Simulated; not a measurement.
# LiF: vibrational heat capacity

Griceite (LiF), cubic, space group Fm3̄m (No. 225), a = 4.061 Å. The phonons behind the curve were computed with PBE from force constants that density-functional perturbation theory gave on 4 × 4 × 4 wavevectors (a plane-wave cutoff of 1143 eV and 8 × 8 × 8 k-points).

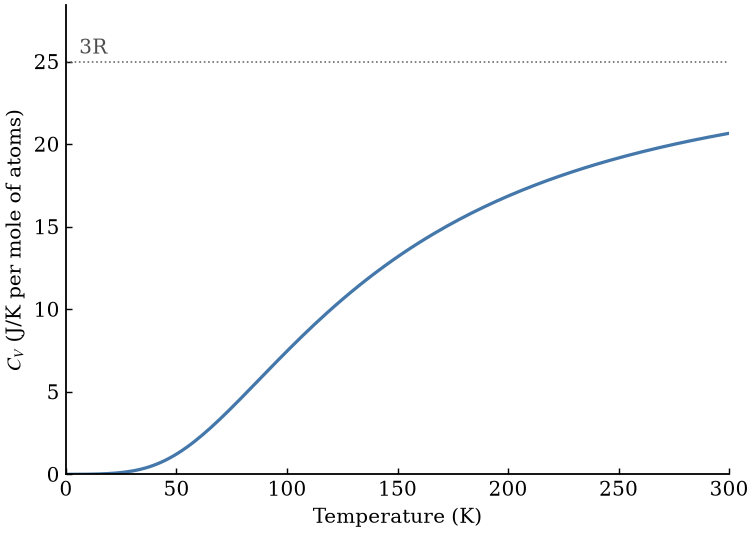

At 300 K the heat capacity is 20.7 J/K per mole of atoms, 83 % of the classical 3R = 24.9. Half of 3R is reached at 143 K. The highest phonon frequency is 623 cm⁻¹, which corresponds to 896 K: far below that temperature the stiffest modes are hardly excited. The calculation is harmonic and at constant volume, so a measured heat capacity at constant pressure lies somewhat higher at high temperature.

Run time: 2.8 min on 2 threads of Arm Neoverse N1, shared host (DFPT phonons, PBE, LiF, 2 atoms, k-mesh 8×8×8, cutoff 1142.9 eV, q-mesh 4×4×4).
